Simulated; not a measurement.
**Mg_i (10-fold void) in LiMgVO4 (Cmcm), charge +2**

One charge state (+2) of a self-interstitial in LiMgVO4 (Cmcm), run in a cell of 56 host atoms with 1 Mg put in.

Calculated with an electronic-structure code; plane-wave PAW DFT, PBEsol; relaxation and single points of a defect supercell at fixed charge in a uniform background.

**1. The structure**

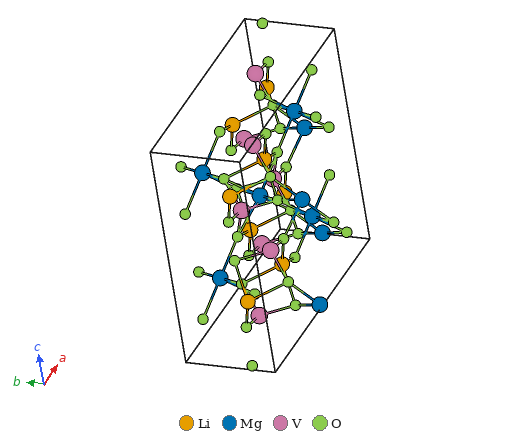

The starting structure, seen slightly off an axis (lithium orange, magnesium blue, vanadium pink, oxygen green). Bonds to atoms that aren't drawn are left out. Some periodic images of atoms are drawn too.

The cell holds 57 atoms: 8 Li, 9 Mg, 8 V and 32 O. Its edges and angles: a = 10.594 Å, b = 8.385 Å, c = 10.248 Å, α = 68.5°, β = 47.4°, γ = 64.1°. It derives from LiMgVO4 (space group Cmcm). Nearest the centre at fractional (0.512, 0.488, 0.488): Mg57 at 0.00 Å, V18 at 2.00 Å, V23 at 2.00 Å, O45 at 2.00 Å, O31 at 2.00 Å, Li2 at 2.09 Å, Li7 at 2.09 Å, O52 at 2.18 Å. The cell carries charge +2.

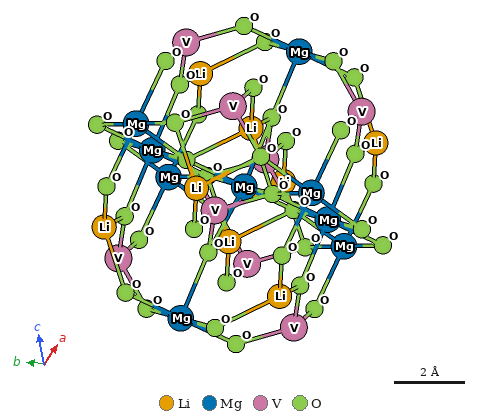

The atoms within 5 Å of the centre.

Screening for the image-charge correction: ε∞ = (3.63, 3.69, 3.60), ε0 = (12.15, 8.58, 7.38), from a response run on this crystal (DFPT, PBEsol) at that run's own cell.

The cell's shortest repeat is 8.4 Å.

**2. Relaxing the atoms, PBEsol**

Each atom starts 0.05 Å or so off its site in a random direction: a symmetric start keeps its symmetry, and would miss off-centre moves and Jahn–Teller distortions. Forces are taken at one point at (¼, ¼, ¼). The cell holds 2 electrons fewer than the neutral one, with a uniform background that keeps it neutral on the whole.

File qp2.relax/input.yaml:

```yaml
crystal:
  lattice:
    - [0.0, 8.5717248, 6.22503206]
    - [5.61714234, 0.0, 6.22503206]
    - [5.61714234, 8.5717248, 0.0]
  atoms:
    - { symbol: Li, position: [0.4561773, 0.2938227, 0.2061773] }
    - { symbol: Li, position: [0.4561773, 0.2938227, 0.7061773] }
    - { symbol: Li, position: [0.9561773, 0.7938227, 0.2061773] }
    - { symbol: Li, position: [0.9561773, 0.7938227, 0.7061773] }
    - { symbol: Li, position: [0.0438227, 0.2061773, 0.2938227] }
    - { symbol: Li, position: [0.0438227, 0.2061773, 0.7938227] }
    - { symbol: Li, position: [0.5438227, 0.7061773, 0.2938227] }
    - { symbol: Li, position: [0.5438227, 0.7061773, 0.7938227] }
    - { symbol: Mg, position: [0.0, 0.5, 0.0] }
    - { symbol: Mg, position: [0.0, 0.5, 0.5] }
    - { symbol: Mg, position: [0.5, 0.0, 0.0] }
    - { symbol: Mg, position: [0.5, 0.0, 0.5] }
    - { symbol: Mg, position: [0.25, 0.75, 0.25] }
    - { symbol: Mg, position: [0.25, 0.75, 0.75] }
    - { symbol: Mg, position: [0.75, 0.25, 0.25] }
    - { symbol: Mg, position: [0.75, 0.25, 0.75] }
    - { symbol: V, position: [0.30234376, 0.44765624, 0.05234376] }
    - { symbol: V, position: [0.30234376, 0.44765624, 0.55234376] }
    - { symbol: V, position: [0.80234376, 0.94765624, 0.05234376] }
    - { symbol: V, position: [0.80234376, 0.94765624, 0.55234376] }
    - { symbol: V, position: [0.19765624, 0.05234376, 0.44765624] }
    - { symbol: V, position: [0.19765624, 0.05234376, 0.94765624] }
    - { symbol: V, position: [0.69765624, 0.55234376, 0.44765624] }
    - { symbol: V, position: [0.69765624, 0.55234376, 0.94765624] }
    - { symbol: O, position: [0.35567399, 0.61446977, 0.38553023] }
    - { symbol: O, position: [0.35567399, 0.61446977, 0.88553023] }
    - { symbol: O, position: [0.85567399, 0.11446977, 0.38553023] }
    - { symbol: O, position: [0.85567399, 0.11446977, 0.88553023] }
    - { symbol: O, position: [0.25754378, 0.99245622, 0.26235582] }
    - { symbol: O, position: [0.25754378, 0.99245622, 0.76235582] }
    - { symbol: O, position: [0.75754378, 0.49245622, 0.26235582] }
    - { symbol: O, position: [0.75754378, 0.49245622, 0.76235582] }
    - { symbol: O, position: [0.24245622, 0.50754378, 0.23764418] }
    - { symbol: O, position: [0.24245622, 0.50754378, 0.73764418] }
    - { symbol: O, position: [0.74245622, 0.00754378, 0.23764418] }
    - { symbol: O, position: [0.74245622, 0.00754378, 0.73764418] }
    - { symbol: O, position: [0.36446977, 0.10567399, 0.39432601] }
    - { symbol: O, position: [0.36446977, 0.10567399, 0.89432601] }
    - { symbol: O, position: [0.86446977, 0.60567399, 0.39432601] }
    - { symbol: O, position: [0.86446977, 0.60567399, 0.89432601] }
    - { symbol: O, position: [0.14432601, 0.88553023, 0.11446977] }
    - { symbol: O, position: [0.14432601, 0.88553023, 0.61446977] }
    - { symbol: O, position: [0.64432601, 0.38553023, 0.11446977] }
    - { symbol: O, position: [0.64432601, 0.38553023, 0.61446977] }
    - { symbol: O, position: [0.48764418, 0.26235582, 0.49245622] }
    - { symbol: O, position: [0.48764418, 0.26235582, 0.99245622] }
    - { symbol: O, position: [0.98764418, 0.76235582, 0.49245622] }
    - { symbol: O, position: [0.98764418, 0.76235582, 0.99245622] }
    - { symbol: O, position: [0.01235582, 0.23764418, 0.00754378] }
    - { symbol: O, position: [0.01235582, 0.23764418, 0.50754378] }
    - { symbol: O, position: [0.51235582, 0.73764418, 0.00754378] }
    - { symbol: O, position: [0.51235582, 0.73764418, 0.50754378] }
    - { symbol: O, position: [0.13553023, 0.39432601, 0.10567399] }
    - { symbol: O, position: [0.13553023, 0.39432601, 0.60567399] }
    - { symbol: O, position: [0.63553023, 0.89432601, 0.10567399] }
    - { symbol: O, position: [0.63553023, 0.89432601, 0.60567399] }
    - { symbol: Mg, position: [0.512065, 0.487935, 0.487935] }
  host:
    repeats: [1, 1, 1]
    atoms:
      - { symbol: Li, position: [0.4561773, 0.2938227, 0.2061773] }
      - { symbol: Li, position: [0.4561773, 0.2938227, 0.7061773] }
      # ... 54 more atoms of the perfect host
total_charge: 2
basis:
  ecutwfc: 420
  xc_grid: 2
hamiltonian:
  xc: pbesol
kpoints:
  mp_grid: { grid: [1, 1, 1], shift: [0.25, 0.25, 0.25] }
scf:
  occupations: { method: fixed }
  max_iter: 60
output:
  forces: true
  charged_corrections:
    epsilon: [3.63, 3.69, 3.6]
    static_epsilon: [12.15, 8.58, 7.38]
    defect_position: [0.512065, 0.487935, 0.487935]
relax:
  f_tol: 0.02
  max_steps: 80
  random_displacement: { amplitude: 0.05, seed: 1096 }
checkpoint:
  write: "../qp2.relax.run"
  compress: false
  write_wavefunctions: true
  write_every: 100000
```

Started as:

```sh
dft run input.yaml --threads 4 --pin off --max-ram 7536MiB --backend cpu --events-out ev --progress --plain --runs-dir out
```

Numbers of over 12 decimals in the logs are rounded to 6 here.

The program printed:

```text
[... repeated set-up lines and file paths are left out, and long positions are rounded to six places ...]
Engine: dft, aarch64-unknown-linux-gnu
Pseudopotentials: kind: paw
Pseudopotential: Li, paw, valence charge 3, recommended cutoff 420 eV (normal), Li.paw
Pseudopotential: Mg, paw, valence charge 10, recommended cutoff 420 eV (normal), Mg.paw
Pseudopotential: V, paw, valence charge 13, recommended cutoff 420 eV (normal), V.paw
Pseudopotential: O, paw, valence charge 6, recommended cutoff 420 eV (normal), O.paw
Functional definition: PBEsol
  exchange = pbesol_x
  correlation = pbesol_c
Crystal: 57 atoms, lattice volume = 599.453 Å³
Basis set: ecut = 420 eV, 11639 PW (Γ), exchange–correlation on 144×120×144 points (8 copies of the dense FFT grid, shifted against one another)
Bands: 261, of which v1, the nominal top of the filled ones, is band 204 counted from 1 (203 counted from 0)
Symmetry: 1 space group operations
k-points: 1
Non-local potential: Li, projectors of the file, l = 0: 3, l = 1: 2, l = 2: 1
Non-local potential: Mg, projectors of the file, l = 0: 3, l = 1: 2, l = 2: 1
Non-local potential: V, projectors of the file, l = 0: 3, l = 1: 2, l = 2: 3, l = 3: 1
Non-local potential: O, projectors of the file, l = 0: 2, l = 1: 2, l = 2: 1
PAW form: soft (Blöchl's): semilocal exchange-correlation on the pseudo side does not see the compensation charge
PAW frozen core: Mg, regenerated for the run's functional, and the local potential with it (the file was generated under x = pbe(κ = 0.804, μ = 0.219515), c = pbe(β = 0.066725))
PAW frozen core: V, regenerated for the run's functional, and the local potential with it (the file was generated under x = pbe(κ = 0.804, μ = 0.219515), c = pbe(β = 0.066725))
PAW frozen core: O, regenerated for the run's functional, and the local potential with it (the file was generated under x = pbe(κ = 0.804, μ = 0.219515), c = pbe(β = 0.066725))
PAW one-centre angular grid: Li, 110 points (default); XC on 64 Gauss nodes
PAW one-centre angular grid: Mg, 110 points (default); XC on 64 Gauss nodes
PAW one-centre angular grid: V, 590 points (default); XC on 64 Gauss nodes
PAW one-centre angular grid: O, 110 points (default); XC on 64 Gauss nodes
Initial density: superposition of atomic densities (neutral atoms scaled as one to the charged cell's electrons: chi_scale 0, normalization atom), corrected by the library's trained network
Initial wavefunctions: pseudopotential atomic-orbital guess
Functional: x = pbesol(κ = 0.804, μ = 0.123457), c = pbesol(β = 0.046)
SCF iter   1: F=—  HF=-59932.838617 eV  |F-HF|=—  |Δ(HF+E_count)|=         —  Δρ=2.15e-2  dr2=3.57e0  ethr=1.77e-3  ⟨swp⟩=5.0  Hψ=768  notcnv=0  defer=54
preconditioner: auto → Resta (q_TF=auto, 2.559 Å⁻¹)  ε∞=5.5  [insulator: Δε(μ)=2.382 eV  Ē_g=11.434 eV  n_scr=174 (ndim 8)  ℏωp=24.3 eV  f_vac=0.016  ε∞_Penn≈5.5]
SCF iter   2: F=—  HF=-59932.699701 eV  |F-HF|=—  |Δ(HF+E_count)|=   1.39e-1  Δρ=2.21e-2  dr2=3.27e0  ethr=8.76e-4  ⟨swp⟩=2.0  Hψ=347  notcnv=0  defer=54
SCF iter   3: F=—  HF=-59932.282802 eV  |F-HF|=—  |Δ(HF+E_count)|=   4.17e-1  Δρ=4.15e-3  dr2=1.71e-1  ethr=8.01e-4  ⟨swp⟩=2.0  Hψ=303  notcnv=0  defer=53
SCF iter   4: F=—  HF=-59932.236861 eV  |F-HF|=—  |Δ(HF+E_count)|=   4.59e-2  Δρ=3.85e-3  dr2=1.24e-1  ethr=4.20e-5  ⟨swp⟩=3.0  Hψ=375  notcnv=0  defer=55
SCF iter   5: F=—  HF=-59932.220332 eV  |F-HF|=—  |Δ(HF+E_count)|=   1.65e-2  Δρ=1.88e-3  dr2=3.00e-2  ethr=3.03e-5  ⟨swp⟩=3.0  Hψ=597  notcnv=0  defer=55
SCF iter   6: F=—  HF=-59932.215342 eV  |F-HF|=—  |Δ(HF+E_count)|=   4.99e-3  Δρ=7.77e-4  dr2=5.19e-3  ethr=7.35e-6  ⟨swp⟩=3.0  Hψ=369  notcnv=0  defer=55
SCF iter   7: F=—  HF=-59932.215102 eV  |F-HF|=—  |Δ(HF+E_count)|=   2.40e-4  Δρ=3.65e-4  dr2=1.06e-3  ethr=1.27e-6  ⟨swp⟩=2.0  Hψ=332  notcnv=0  defer=55
SCF iter   8: F=—  HF=-59932.215103 eV  |F-HF|=—  |Δ(HF+E_count)|=   1.32e-6  Δρ=3.82e-4  dr2=1.04e-3  ethr=2.60e-7  ⟨swp⟩=2.0  Hψ=379  notcnv=0  defer=55
SCF iter   9: F=—  HF=-59932.215009 eV  |F-HF|=—  |Δ(HF+E_count)|=   9.42e-5  Δρ=1.26e-4  dr2=1.22e-4  ethr=2.56e-7  ⟨swp⟩=2.0  Hψ=379  notcnv=0  defer=55
SCF iter  10: F=—  HF=-59932.215005 eV  |F-HF|=—  |Δ(HF+E_count)|=   3.39e-6  Δρ=6.34e-5  dr2=2.99e-5  ethr=2.99e-8  ⟨swp⟩=2.0  Hψ=304  notcnv=0  defer=55
SCF iter  11: F=—  HF=-59932.215006 eV  |F-HF|=—  |Δ(HF+E_count)|=   2.43e-7  Δρ=5.86e-5  dr2=2.31e-5  ethr=2.45e-9  ⟨swp⟩=4.0  Hψ=765  notcnv=0
SCF iter  12: F=-59932.215003 eV  HF=-59932.215003 eV  |F-HF|=3.83e-7  |Δ(HF+E_count)|=   2.43e-6  Δρ=1.84e-5  dr2=2.37e-6  ethr=2.45e-9  ⟨swp⟩=3.0  Hψ=705  notcnv=0
SCF 1 converged in 12 iterations: F = -59932.215003 eV  dr2 = 2.37e-6
  greatest PAW one-centre occupation: 1.001 electrons in one spin orbital (limit 2), on the Mg atom at site 56 (counted from 0), in its partial waves of l = 1
relax step   1: F+E_penalty+E_count = -59932.21500274 eV  Δ(F+E_penalty+E_count) = +0.000e0 eV  max|allowed force component| = 8.103e0 eV/Å  Δτ_max = 0.0000 Å  (12 SCF iters, dr2 threshold 1.00e-5 eV, accepted)
[... the SCF cycles and remarks between the steps are left out from here to the last step ...]
relax step   2: F+E_penalty+E_count = -59936.30444240 eV  Δ(F+E_penalty+E_count) = -4.089e0 eV  max|allowed force component| = 2.393e0 eV/Å  Δτ_max = 0.1941 Å  (8 SCF iters, dr2 threshold 1.00e-4 eV, accepted)
relax step   3: F+E_penalty+E_count = -59937.44217656 eV  Δ(F+E_penalty+E_count) = -1.138e0 eV  max|allowed force component| = 4.700e-1 eV/Å  Δτ_max = 0.1659 Å  (8 SCF iters, dr2 threshold 1.00e-4 eV, accepted)
relax step   4: F+E_penalty+E_count = -59937.56485466 eV  Δ(F+E_penalty+E_count) = -1.227e-1 eV  max|allowed force component| = 4.462e-1 eV/Å  Δτ_max = 0.0769 Å  (8 SCF iters, dr2 threshold 1.38e-5 eV, accepted)
relax step   5: F+E_penalty+E_count = -59937.66360882 eV  Δ(F+E_penalty+E_count) = -9.875e-2 eV  max|allowed force component| = 1.888e-1 eV/Å  Δτ_max = 0.1874 Å  (8 SCF iters, dr2 threshold 1.24e-5 eV, accepted)
relax step   6: F+E_penalty+E_count = -59937.73744390 eV  Δ(F+E_penalty+E_count) = -7.384e-2 eV  max|allowed force component| = 1.715e-1 eV/Å  Δτ_max = 0.1951 Å  (8 SCF iters, dr2 threshold 6.38e-6 eV, accepted)
relax step   7: F+E_penalty+E_count = -59937.80197727 eV  Δ(F+E_penalty+E_count) = -6.453e-2 eV  max|allowed force component| = 2.624e-1 eV/Å  Δτ_max = 0.2000 Å  (9 SCF iters, dr2 threshold 5.26e-6 eV, accepted)
relax step   8: F+E_penalty+E_count = -59937.82578498 eV  Δ(F+E_penalty+E_count) = -2.381e-2 eV  max|allowed force component| = 1.825e-1 eV/Å  Δτ_max = 0.1755 Å  (8 SCF iters, dr2 threshold 5.68e-5 eV, accepted)
[...]
relax step  20: F+E_penalty+E_count = -59939.22854788 eV  Δ(F+E_penalty+E_count) = -2.304e-1 eV  max|allowed force component| = 3.285e-1 eV/Å  Δτ_max = 0.1953 Å  (8 SCF iters, dr2 threshold 1.00e-4 eV, accepted)
relax step  21: F+E_penalty+E_count = -59939.39885685 eV  Δ(F+E_penalty+E_count) = -1.703e-1 eV  max|allowed force component| = 3.808e-1 eV/Å  Δτ_max = 0.2000 Å  (8 SCF iters, dr2 threshold 4.57e-5 eV, accepted)
relax step  22: F+E_penalty+E_count = -59939.55768014 eV  Δ(F+E_penalty+E_count) = -1.588e-1 eV  max|allowed force component| = 4.153e-1 eV/Å  Δτ_max = 0.1961 Å  (8 SCF iters, dr2 threshold 6.14e-5 eV, accepted)
relax step  23: F+E_penalty+E_count = -59939.74183050 eV  Δ(F+E_penalty+E_count) = -1.842e-1 eV  max|allowed force component| = 8.061e-1 eV/Å  Δτ_max = 0.1947 Å  (7 SCF iters, dr2 threshold 1.00e-4 eV, accepted)
relax step  24: F+E_penalty+E_count = -59939.95016495 eV  Δ(F+E_penalty+E_count) = -2.083e-1 eV  max|allowed force component| = 5.405e-1 eV/Å  Δτ_max = 0.1943 Å  (8 SCF iters, dr2 threshold 1.00e-4 eV, accepted)
relax step  25: F+E_penalty+E_count = -59940.12880463 eV  Δ(F+E_penalty+E_count) = -1.786e-1 eV  max|allowed force component| = 5.049e-1 eV/Å  Δτ_max = 0.1953 Å  (7 SCF iters, dr2 threshold 1.00e-4 eV, accepted)
relax step  26: F+E_penalty+E_count = -59940.25050305 eV  Δ(F+E_penalty+E_count) = -1.217e-1 eV  max|allowed force component| = 5.681e-1 eV/Å  Δτ_max = 0.2000 Å  (8 SCF iters, dr2 threshold 1.00e-4 eV, accepted)
relax step  27: F+E_penalty+E_count = -59940.27265678 eV  Δ(F+E_penalty+E_count) = -2.215e-2 eV  max|allowed force component| = 2.649e-1 eV/Å  Δτ_max = 0.0922 Å  (7 SCF iters, dr2 threshold 1.00e-4 eV, accepted)
relax step  28: F+E_penalty+E_count = -59940.30027256 eV  Δ(F+E_penalty+E_count) = -2.762e-2 eV  max|allowed force component| = 1.731e-1 eV/Å  Δτ_max = 0.2000 Å  (9 SCF iters, dr2 threshold 1.53e-5 eV, accepted)
relax step  29: F+E_penalty+E_count = -59940.31110696 eV  Δ(F+E_penalty+E_count) = -1.083e-2 eV  max|allowed force component| = 1.278e-1 eV/Å  Δτ_max = 0.0709 Å  (8 SCF iters, dr2 threshold 6.51e-6 eV, accepted)
relax step  30: F+E_penalty+E_count = -59940.31444656 eV  Δ(F+E_penalty+E_count) = -3.340e-3 eV  max|allowed force component| = 2.089e-2 eV/Å  Δτ_max = 0.0134 Å  (7 SCF iters, dr2 threshold 6.97e-6 eV, accepted)
SCF iter   1: F=—  HF=-59940.313871 eV  |F-HF|=—  |Δ(HF+E_count)|=         —  Δρ=3.66e-4  dr2=7.52e-4  ethr=2.91e-6  ⟨swp⟩=4.0  Hψ=432  notcnv=0  defer=55
SCF iter   2: F=—  HF=-59940.313813 eV  |F-HF|=—  |Δ(HF+E_count)|=   5.82e-5  Δρ=2.21e-4  dr2=2.40e-4  ethr=1.84e-7  ⟨swp⟩=2.0  Hψ=455  notcnv=0  defer=50
SCF iter   3: F=—  HF=-59940.313794 eV  |F-HF|=—  |Δ(HF+E_count)|=   1.82e-5  Δρ=1.53e-4  dr2=1.68e-4  ethr=5.87e-8  ⟨swp⟩=2.0  Hψ=363  notcnv=0  defer=50
SCF iter   4: F=—  HF=-59940.313826 eV  |F-HF|=—  |Δ(HF+E_count)|=   3.20e-5  Δρ=8.22e-5  dr2=4.88e-5  ethr=4.13e-8  ⟨swp⟩=2.0  Hψ=394  notcnv=0  defer=50
SCF iter   5: F=—  HF=-59940.314651 eV  |F-HF|=—  |Δ(HF+E_count)|=   8.25e-4  Δρ=2.31e-5  dr2=2.34e-6  ethr=1.20e-8  ⟨swp⟩=2.0  Hψ=342  notcnv=0  defer=50
SCF iter   6: F=—  HF=-59940.314652 eV  |F-HF|=—  |Δ(HF+E_count)|=   1.15e-6  Δρ=1.01e-5  dr2=6.62e-7  ethr=5.73e-10  ⟨swp⟩=2.0  Hψ=397  notcnv=0  defer=50
SCF iter   7: F=—  HF=-59940.314652 eV  |F-HF|=—  |Δ(HF+E_count)|=   1.56e-8  Δρ=6.39e-6  dr2=2.77e-7  ethr=1.62e-10  ⟨swp⟩=2.0  Hψ=394  notcnv=0  defer=50
SCF iter   8: F=-59940.314652 eV  HF=-59940.314652 eV  |F-HF|=2.47e-8  |Δ(HF+E_count)|=   6.64e-9  Δρ=2.94e-6  dr2=5.57e-8  ethr=2.45e-11  ⟨swp⟩=2.0  Hψ=726  notcnv=0
SCF 31 converged in 8 iterations: F = -59940.314652 eV  dr2 = 5.57e-8
relax step  31: F+E_penalty+E_count = -59940.31465219 eV  Δ(F+E_penalty+E_count) = -2.056e-4 eV  max|allowed force component| = 9.162e-3 eV/Å  Δτ_max = 0.0120 Å  (8 SCF iters, accepted)
NSCF: frozen V_eff on 1 k-points
the band table was solved once a step of the walk had ended and its energy, with any forces and stress, was formed, with the checks that follow a solve (1090 applications of the Hamiltonian). They found nothing against the state; [...]
SCF converged after 8 iterations
Free energy (F): -59940.314652 eV
Harris-Foulkes:  -59940.314652 eV  (|F-HF|=2.47e-8)
Internal energy: -59940.314652 eV  (E = F + TS)
E sigma→0 (E₀):  -59940.314652 eV
Fermi energy:    5.505719 eV
--- Per-component energies (eV) ---
  E_band       = -6062.391408
  E_kinetic    = 9153.985089
  E_local      = -37482.717849  (includes V_loc(G=0)·N_el)
  E_nonlocal   = 1743.651737
  E_hartree    = 14144.445035
  E_xc         = -3707.882379
  E_vxc        = -4752.159473  (∫ρ·V_xc dr)
  E_paw        = -16228.330947  (= ΣΔE_a)
  E_vpaw       = -3014.123579  (= ΣTr[D̂ρ^β])
  E_aug_tail   = 0.080963  (compensation charges beyond the density's cutoff)
  E_ewald      = -27566.402707
  E_core_change = 2.856406  (= ΣΔE_core)
  E_smearing   = -0.000000  (= −TS)
  E_closure    = 0.000000  (closes the sum)
  E_deformation_potential = 32.166972  (in the stress; not in F)
  Σ components = -59940.314652   (vs F -59940.314652, Δ=0.00e0)
--- Forces (eV/Å), atoms counted from 1 ---
  atom   1  Li     0.00009365    -0.00215101     0.00117138
  atom   2  Li     0.00916252     0.00206804     0.00003702
  [... 4 atoms left out ...]
  atom   7  Li    -0.00182102    -0.00320721    -0.00083491
  [... 10 atoms left out ...]
  atom  18  V      0.00203857    -0.00854360     0.00068129
  [... 4 atoms left out ...]
  atom  23  V     -0.00083146     0.00296896    -0.00136192
  [... 1 atom left out ...]
  atom  25  O      0.00078225     0.00198628    -0.00192621
  [... 5 atoms left out ...]
  atom  31  O      0.00104180     0.00000312    -0.00004469
  [... 2 atoms left out ...]
  atom  34  O      0.00221435     0.00251947     0.00012563
  [... 10 atoms left out ...]
  atom  45  O     -0.00054369     0.00440941    -0.00084326
  [... 6 atoms left out ...]
  atom  52  O      0.00025552     0.00178770     0.00008162
  [... 4 atoms left out ...]
  atom  57  Mg    -0.00811613    -0.00005100     0.00009862
  max |Σ_I F_I| component: 2.46e-5 eV/Å
--- Charged-cell corrections in eV (Makov–Payne, q = +2.000 e, ε = [12.150, 8.580, 7.380]) ---
  F (periodic)     = -59940.314652  (uncorrected; the corrections below are reported, never added to it)
  E_corr1          = +1.066977  (monopole, q²α_M/2ε̄L, of the cell on which ε is isotropic)
  F Makov-Payne    = -59939.247675  (F + E_corr1; no measured alignment; for a localised charge, not one spread in a band: unchecked)
  no potential alignment in this run, which stands beside a crystal: run the host's input off dft write-host-input, and read the two finished runs by dft place-levels (neither reads a slab, a wire or a sheet, whose cell leaves a vacuum)
--- Band table (eV) ---
  k-point 0: bands = ["-66.8423", "-66.3525", "-66.3515", "-66.3485", [... 253 left out ...] "15.6112", "15.7567", "15.9177", "15.9489"]
--- Relaxed structure (31 steps of the walk, 31 accepted, 0 SCFs on fresh bases) ---
  F+E_penalty+E_count = -59940.31465219 eV   max|allowed force component| = 9.162e-3 eV/Å
  atoms:
    - { symbol: Li, position: [0.461065, 0.294490, 0.204320] }
    - { symbol: Li, position: [0.355824, 0.400211, 0.823329] }
    [... 4 atoms left out ...]
    - { symbol: Li, position: [0.543432, 0.712449, 0.288265] }
    [... 10 atoms left out ...]
    - { symbol: V, position: [0.303873, 0.451474, 0.548728] }
    [... 4 atoms left out ...]
    - { symbol: V, position: [0.691459, 0.553304, 0.449166] }
    [... 1 atom left out ...]
    - { symbol: O, position: [0.358117, 0.616153, 0.382821] }
    [... 5 atoms left out ...]
    - { symbol: O, position: [0.755745, 0.493129, 0.263453] }
    [... 2 atoms left out ...]
    - { symbol: O, position: [0.233659, 0.521809, 0.734997] }
    [... 10 atoms left out ...]
    - { symbol: O, position: [0.494074, 0.261302, 0.479117] }
    [... 6 atoms left out ...]
    - { symbol: O, position: [0.511477, 0.740196, 0.505093] }
    [... 4 atoms left out ...]
    - { symbol: Mg, position: [0.571159, 0.184237, 0.623837] }
```

Wall time 4.2 min (4 threads of Arm Neoverse V1, shared host); peak memory 1.2 GiB; 16 min of CPU time.

(Part 1 of 2 ends here.)

[Logs are printed without paths, hosts, clocks, repeated set-up lines and the standing remarks that a program may print on its own settings, such as how far it seeks lower states.]

[Hosts, paths, dates, database ids (printed as entryN), source tags and the programs' standing remarks are cut or masked in the printed files.]

[A defect's name tells the site on which it was built; relaxed atoms can leave that site.]

[For some hosts the program warned that the k-mesh of the response run may be too coarse for force constants and the static dielectric constant; such warnings are not shown here.]
